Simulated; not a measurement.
# The crystal structure of CdCl₂

CdCl₂ (space group P4̄m2, No. 115), with a = 3.986 Å and c = 5.658 Å. This is the relaxed structure, by PBEsol.

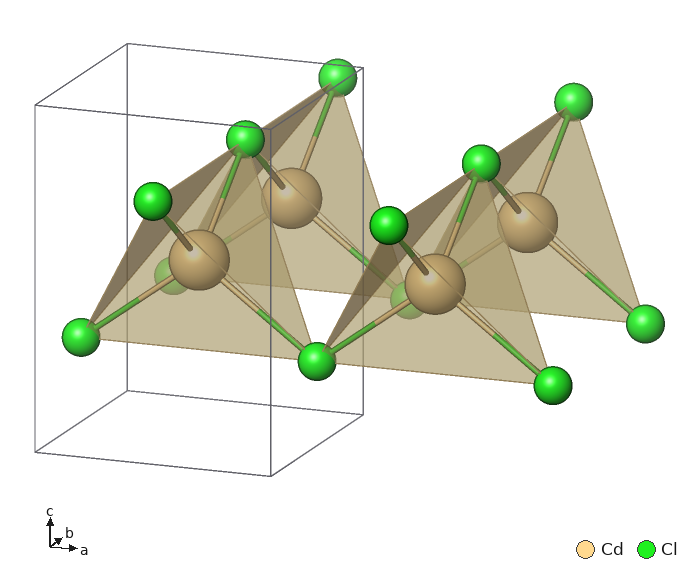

The Cd atoms sit inside the shaded polyhedra. Thin lines mark the conventional cell.

Each Cd has four Cl neighbours, 2.47 Å away, at the corners of a tetrahedron. The CdCl₄ tetrahedra share corners with one another. Each Cl is bound to two Cd. The bonds drawn link the atoms into layers; none run from one layer to the next.

With 1 formula unit in a cell of 89.9 Å³ the density is 3.39 g/cm³. This is not the usual form of CdCl₂, which has the space group R3̄m.

Measured cost: 23 s on 2 threads of Arm Neoverse V2, shared host (cell relaxation, PBEsol, CdCl2, 3 atoms, k-mesh 6×6×4, cutoff 420 eV).
